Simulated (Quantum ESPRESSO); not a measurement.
# Atomic motion in the optical modes of PbI₂

PbI₂, trigonal, space group P3̄m1 (No. 164). The arrows show how the atoms move in two of the vibrations at the zone centre; half a period later all arrows turn round. Modes computed with LDA in Quantum ESPRESSO, at the computed lattice constants.

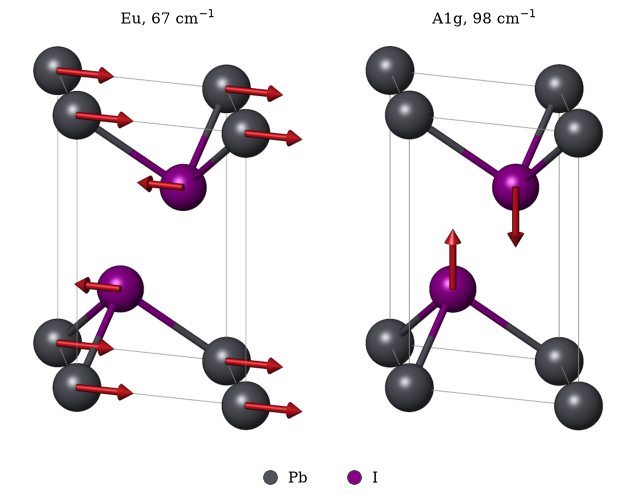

The Eu mode at 67 cm⁻¹ is twofold, so the motion can also point elsewhere; in it Pb has 55 % of the kinetic energy. It absorbs infrared light. The A1g mode at 98 cm⁻¹: the Pb atom stays at rest and the I atoms move. It is seen in Raman scattering. For polar vibrations these are the transverse frequencies; the longitudinal partner, which the crystal's own electric field lifts, lies higher.

Measured cost of this study's runs, whether or not they are used above (LDA, PbI2, 3 atoms, k-mesh 6×6×4, cutoff 62 Ry), on shared hosts:

| program | run | hardware | wall time |
| --- | --- | --- | --- |
| Quantum ESPRESSO's pw.x | SCF | 8 MPI ranks of Arm Neoverse V2 | 8.1 s |
| Quantum ESPRESSO's ph.x | phonons by linear response | 8 MPI ranks of Arm Neoverse V2 | 12 min |
| Quantum ESPRESSO's dynmat.x | zone-centre modes, IR and Raman | 1 thread of Arm Neoverse V2 | 0.48 s |

Each time is that of one step. Some steps read the files of earlier runs, which need not all be listed here.

[This study's Quantum ESPRESSO runs used a patched development version (8.0dev).]
